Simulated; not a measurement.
# CH4BCl: single points with varied inputs

Aim: run CH4BCl under a spread of inputs, and see what each costs and gives.

Computed with an electronic-structure code, Gaussian basis. Level: the settings change from run to run.

## Step 1: The molecule

The structure was relaxed beforehand with PBE0-D4 in a triple-zeta def2 set.

SMILES `BCCl`, 7 atoms, charge 0, spin multiplicity 1.

Atoms are counted from 1 here; the program's logs count them from 0.

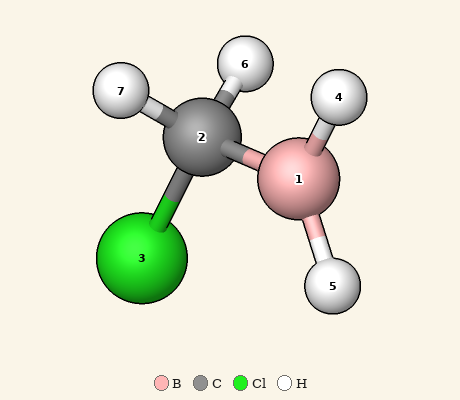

The geometry (boron pink, carbon grey, chlorine green, hydrogen white); atoms are numbered from 1 in the order of the file.

As a file:

```tsv
atom	x (Å)	y (Å)	z (Å)
B1	-0.6859	-0.0128	-0.6355
C2	0.4432	-0.0999	0.4213
Cl3	1.3836	1.3851	0.7209
H4	-1.3164	-1.0115	-0.8341
H5	-0.9359	0.9863	-1.2360
H6	1.1494	-0.8888	0.1377
H7	0.0233	-0.4263	1.3798
```

## Step 2: PBE0-DH/cc-pVTZ-DK

Set apart from the defaults: multiplicity 3, a grid of angular degree 11, the search for lower states set to full.

in.yaml

```yaml
crystal:
  periodic: [false, false, false]
  atoms:
    - {symbol: B, position_ang: [-0.685949, -0.012792, -0.635467]}
    - {symbol: C, position_ang: [0.443202, -0.099922, 0.421345]}
    - {symbol: Cl, position_ang: [1.383585, 1.385149, 0.720886]}
    - {symbol: H, position_ang: [-1.316351, -1.011467, -0.834061]}
    - {symbol: H, position_ang: [-0.935920, 0.986304, -1.236014]}
    - {symbol: H, position_ang: [1.149417, -0.888840, 0.137698]}
    - {symbol: H, position_ang: [0.023315, -0.426333, 1.379812]}
basis:
  gaussian: {orbitals: cc-pVTZ-DK, final_grid: {core_spheres: 5, valence_spheres: 4, degree: 11}}
magnetization: {spin_polarized: true, initial_magnetization: 2}
hamiltonian: {xc: {name: PBE0-DH}}
scf: {lower_state_search: full}
output: {forces: true}
```

Started as:

```console
$ dft run in.yaml --threads 2 --pin off --events-out ev --progress --plain --max-ram 4352MiB
```

Log (excerpt; [...] marks lines left out):

```text
Functional definition: PBE0-DH
  name "PBE0-DH"
  cite "Brémond & Adamo, J. Chem. Phys. 135, 024106 (2011) doi:10.1063/1.3604569"
  cite "Perdew, Burke & Ernzerhof, Phys. Rev. Lett. 77, 3865 (1996) doi:10.1103/PhysRevLett.77.3865"
[...]
850 factors; integrals over basis functions are off by at most 8.7e-4 eV
[...]
mean field -14326.72066237 eV, -526.4972733419 hartree, gradient 6.2e-6 eV, S^2 2.014146; 10 other end points of the search recorded, 0 dependent functions left out
7 core orbitals not correlated: weight in the atoms' cores, before any rotation towards them, 1.000 or more for the frozen orbitals, at most 0.000 for the correlated occupied ones
reference -14326.72068845 eV, -526.4972743005 hartree; 10, 8 occupied and 133, 135 virtual orbitals, 850 factors
second order -16.12558556 eV of doubles, -0.00000000 eV of singles
[...]
Total energy: -14328.73638664 eV, -526.5713498428 hartree
Relativity: scalar
Atom 0 at    -0.685949    -0.012792    -0.635467 Å, force    -1.359617     3.395408    -2.500558 eV/Å
Atom 1 at     0.443202    -0.099922     0.421345 Å, force     2.596934    -1.930156     3.074522 eV/Å
Atom 2 at     1.383585     1.385149     0.720886 Å, force    -1.397078    -1.048709    -0.876216 eV/Å
Atom 3 at    -1.316351    -1.011467    -0.834061 Å, force     0.107818    -1.075061     0.500650 eV/Å
Atom 4 at    -0.935920     0.986304    -1.236014 Å, force    -0.120808    -0.206500    -0.033032 eV/Å
Atom 5 at     1.149417    -0.888840     0.137698 Å, force     0.189227     0.390974    -0.195206 eV/Å
Atom 6 at     0.023315    -0.426333     1.379812 Å, force    -0.016476     0.474044     0.029841 eV/Å
Dipole moment:     0.439589    -0.153853     0.456005 e Å
```

Wall time 22 s (2 threads of Arm Neoverse V1, shared host); peak memory 0.72 GiB.

Largest force 4.463 eV/Å, dipole 3.13 D, ⟨S²⟩ 2.014.

## Step 3: PBEsol/cc-pVDZ

This run has charge +1, multiplicity 2, atoms shaken by 0.15 Å, D3(BJ) dispersion.

in.yaml

```yaml
crystal:
  periodic: [false, false, false]
  atoms:
    - {symbol: B, position_ang: [-0.638661, 0.140124, -0.590166]}
    - {symbol: C, position_ang: [0.439155, -0.202934, 0.521611]}
    - {symbol: Cl, position_ang: [1.162624, 1.553063, 0.928892]}
    - {symbol: H, position_ang: [-1.321256, -1.078014, -0.691613]}
    - {symbol: H, position_ang: [-0.977329, 0.931610, -1.323466]}
    - {symbol: H, position_ang: [1.109593, -0.875279, 0.146534]}
    - {symbol: H, position_ang: [-0.054900, -0.618407, 1.506107]}
basis:
  gaussian: {orbitals: cc-pVDZ}
total_charge: 1
magnetization: {spin_polarized: true, initial_magnetization: 1}
hamiltonian: {xc: {name: PBEsol}, dispersion: d3bj}
output: {forces: true}
```

The command is unchanged.

Log (excerpt; [...] marks lines left out):

```text
Functional definition: PBEsol
  name "PBEsol"
  cite "Perdew et al., Phys. Rev. Lett. 100, 136406 (2008) doi:10.1103/PhysRevLett.100.136406"
  cite "Perdew, Burke & Ernzerhof, Phys. Rev. Lett. 77, 3865 (1996) doi:10.1103/PhysRevLett.77.3865"
  parent pbesol
[...]
830 factors; their error is unknown
[...]
mean field -14254.33831778 eV, -523.8372712409 hartree, gradient 8.9e-6 eV, S^2 0.752682; 3 other end points of the search recorded, 0 dependent functions left out
[...]
reference -14254.33834715 eV, -523.8372723203 hartree; 16, 15 occupied and 50, 51 virtual orbitals, 830 factors
Total energy: -14254.37956350 eV, -523.8387869933 hartree
Atom 0 at    -0.638661     0.140124    -0.590166 Å, force     0.330677    -2.951437     1.596467 eV/Å
Atom 1 at     0.439155    -0.202934     0.521611 Å, force    -3.511891     3.581435     3.055219 eV/Å
Atom 2 at     1.162624     1.553063     0.928892 Å, force    -0.824786    -2.173899    -0.764717 eV/Å
Atom 3 at    -1.321256    -1.078014    -0.691613 Å, force     0.813048     1.336443     0.128405 eV/Å
Atom 4 at    -0.977329     0.931610    -1.323466 Å, force    -0.622880     1.758417    -1.300734 eV/Å
Atom 5 at     1.109593    -0.875279     0.146534 Å, force     3.040178    -2.276113    -1.374878 eV/Å
Atom 6 at    -0.054900    -0.618407     1.506107 Å, force     0.775655     0.725155    -1.339762 eV/Å
Dipole moment:    -0.509137    -0.654569    -0.319811 e Å
```

Run time: 1.6 s. Hardware: 2 threads of Arm Neoverse V1, shared host; peak memory 0.32 GiB.

Largest force 5.873 eV/Å, ⟨S²⟩ 0.753.

## Step 4: r2SCAN0/def2-TZVPP

This run has D3(BJ) with three-body dispersion, the search for lower states set to full.

in.yaml

```yaml
crystal:
  periodic: [false, false, false]
  atoms:
    - {symbol: B, position_ang: [-0.685949, -0.012792, -0.635467]}
    - {symbol: C, position_ang: [0.443202, -0.099922, 0.421345]}
    - {symbol: Cl, position_ang: [1.383585, 1.385149, 0.720886]}
    - {symbol: H, position_ang: [-1.316351, -1.011467, -0.834061]}
    - {symbol: H, position_ang: [-0.935920, 0.986304, -1.236014]}
    - {symbol: H, position_ang: [1.149417, -0.888840, 0.137698]}
    - {symbol: H, position_ang: [0.023315, -0.426333, 1.379812]}
basis:
  gaussian: {orbitals: def2-TZVPP}
hamiltonian: {xc: {name: r2SCAN0}, dispersion: d3bjatm}
scf: {lower_state_search: full}
output: {forces: true}
```

Launched as before.

Log (excerpt; [...] marks lines left out):

```text
Functional definition: r2SCAN0
  name "r2SCAN0"
  cite "Bursch, Neugebauer, Ehlert & Grimme, J. Chem. Phys. 156, 134105 (2022) doi:10.1063/5.0086040"
  cite "Furness, Kaplan, Ning, Perdew & Sun, J. Phys. Chem. Lett. 11, 8208 (2020) doi:10.1021/acs.jpclett.0c02405"
  cite "Furness, Kaplan, Ning, Perdew & Sun, J. Phys. Chem. Lett. 11, 9248 (2020) doi:10.1021/acs.jpclett.0c03077"
  parent r2scan
[...]
910 factors; their error is unknown
[...]
mean field -14299.21973958 eV, -525.4866330702 hartree, gradient 1.8e-5 eV, S^2 0.000000; 0 other end points of the search recorded, 0 dependent functions left out
[...]
reference -14299.21974829 eV, -525.4866333902 hartree; 16, 16 occupied and 144, 144 virtual orbitals, 910 factors
Total energy: -14299.25335559 eV, -525.4878684358 hartree
Atom 0 at    -0.685949    -0.012792    -0.635467 Å, force    -0.048426     0.017217    -0.050736 eV/Å
Atom 1 at     0.443202    -0.099922     0.421345 Å, force    -0.008406    -0.190781     0.063357 eV/Å
Atom 2 at     1.383585     1.385149     0.720886 Å, force    -0.019742    -0.024731    -0.008748 eV/Å
Atom 3 at    -1.316351    -1.011467    -0.834061 Å, force     0.078200     0.112330     0.028946 eV/Å
Atom 4 at    -0.935920     0.986304    -1.236014 Å, force     0.034157    -0.118452     0.075555 eV/Å
Atom 5 at     1.149417    -0.888840     0.137698 Å, force    -0.112972     0.141224     0.050682 eV/Å
Atom 6 at     0.023315    -0.426333     1.379812 Å, force     0.077188     0.063193    -0.159057 eV/Å
Dipole moment:    -0.164872    -0.361093    -0.015013 e Å
```

Wall time 4 s (2 threads of Arm Neoverse V1, shared host); peak memory 0.32 GiB.

Largest force 0.201 eV/Å, dipole 1.91 D.

## Step 5: r2SCAN0/cc-pVTZ-DK

This run has coordinates scaled by 1.25, D4 dispersion, relativity set to scalar.

in.yaml

```yaml
crystal:
  periodic: [false, false, false]
  atoms:
    - {symbol: B, position_ang: [-0.857437, -0.015990, -0.794334]}
    - {symbol: C, position_ang: [0.554003, -0.124903, 0.526682]}
    - {symbol: Cl, position_ang: [1.729481, 1.731436, 0.901107]}
    - {symbol: H, position_ang: [-1.645439, -1.264333, -1.042576]}
    - {symbol: H, position_ang: [-1.169900, 1.232880, -1.545017]}
    - {symbol: H, position_ang: [1.436771, -1.111050, 0.172122]}
    - {symbol: H, position_ang: [0.029144, -0.532916, 1.724765]}
basis:
  gaussian: {orbitals: cc-pVTZ-DK}
hamiltonian: {xc: {name: r2SCAN0}, dispersion: d4, pseudopotentials: {relativity: scalar}}
```

Launched as before.

Log (excerpt; [...] marks lines left out):

```text
Functional definition: r2SCAN0
  name "r2SCAN0"
  cite "Bursch, Neugebauer, Ehlert & Grimme, J. Chem. Phys. 156, 134105 (2022) doi:10.1063/5.0086040"
  cite "Furness, Kaplan, Ning, Perdew & Sun, J. Phys. Chem. Lett. 11, 8208 (2020) doi:10.1021/acs.jpclett.0c02405"
  cite "Furness, Kaplan, Ning, Perdew & Sun, J. Phys. Chem. Lett. 11, 9248 (2020) doi:10.1021/acs.jpclett.0c03077"
  parent r2scan
[...]
933 factors; their error is unknown
[...]
mean field -14332.89571376 eV, -526.7242022952 hartree, gradient 2.6e-5 eV, S^2 0.000000; 0 other end points of the search recorded, 0 dependent functions left out
reference -14332.89572295 eV, -526.7242026329 hartree; 16, 16 occupied and 134, 134 virtual orbitals, 933 factors
Total energy: -14332.93116892 eV, -526.7255052480 hartree
Relativity: scalar
```

Run time: 2.7 s. Hardware: 2 threads of Arm Neoverse V1, shared host; peak memory 0.32 GiB.

## Step 6: LC-wPBE/def2-TZVPP

Options: atoms shaken by 0.08 Å, relativity set to scalar.

in.yaml

```yaml
crystal:
  periodic: [false, false, false]
  atoms:
    - {symbol: B, position_ang: [-0.762358, 0.046432, -0.826688]}
    - {symbol: C, position_ang: [0.457544, -0.070723, 0.517906]}
    - {symbol: Cl, position_ang: [1.400940, 1.412597, 0.625899]}
    - {symbol: H, position_ang: [-1.288385, -1.002750, -0.877348]}
    - {symbol: H, position_ang: [-1.020256, 0.904885, -1.277216]}
    - {symbol: H, position_ang: [1.126131, -0.809395, 0.132417]}
    - {symbol: H, position_ang: [0.086858, -0.365380, 1.492527]}
basis:
  gaussian: {orbitals: def2-TZVPP}
hamiltonian: {xc: {name: LC-wPBE}, pseudopotentials: {relativity: scalar}}
output: {forces: true}
```

The command is unchanged.

Log (excerpt; [...] marks lines left out):

```text
Functional definition: LC-wPBE
  name "LC-wPBE"
  cite "Vydrov & Scuseria, J. Chem. Phys. 125, 234109 (2006) doi:10.1063/1.2409292"
  cite "Heyd & Scuseria, J. Chem. Phys. 120, 7274 (2004) doi:10.1063/1.1668634"
  cite "Ernzerhof & Perdew, J. Chem. Phys. 109, 3313 (1998) doi:10.1063/1.476928"
  cite "Perdew, Burke & Ernzerhof, Phys. Rev. Lett. 77, 3865 (1996) doi:10.1103/PhysRevLett.77.3865"
  parent pbe
[...]
879 factors; their error is unknown
268 factors; integrals over basis functions are off by at most 3.4e-5 eV
[...]
mean field -14330.15109881 eV, -526.6233395559 hartree, gradient 5.7e-5 eV, S^2 0.000000; 0 other end points of the search recorded, 0 dependent functions left out
[...]
reference -14330.15109881 eV, -526.6233395562 hartree; 16, 16 occupied and 144, 144 virtual orbitals, 879 factors
Total energy: -14330.15109881 eV, -526.6233395562 hartree
Relativity: scalar
Atom 0 at    -0.762358     0.046432    -0.826688 Å, force     3.630174    -6.597006     7.223579 eV/Å
Atom 1 at     0.457544    -0.070723     0.517906 Å, force    -2.132781     1.183050    -3.293483 eV/Å
Atom 2 at     1.400940     1.412597     0.625899 Å, force     0.104838     0.222648     0.305857 eV/Å
Atom 3 at    -1.288385    -1.002750    -0.877348 Å, force    -0.310540    -0.307221    -0.650230 eV/Å
Atom 4 at    -1.020256     0.904885    -1.277216 Å, force    -1.552184     6.243644    -3.566194 eV/Å
Atom 5 at     1.126131    -0.809395     0.132417 Å, force     0.503951    -0.758299     0.028123 eV/Å
Atom 6 at     0.086858    -0.365380     1.492527 Å, force    -0.243458     0.013184    -0.047653 eV/Å
Dipole moment:    -0.238802    -0.321551    -0.129222 e Å
```

It took 2.2 s on 2 threads of Arm Neoverse V1, shared host; peak memory 0.32 GiB.

Largest force 10.434 eV/Å, dipole 2.02 D.

(Continued in part 2 of 2.)
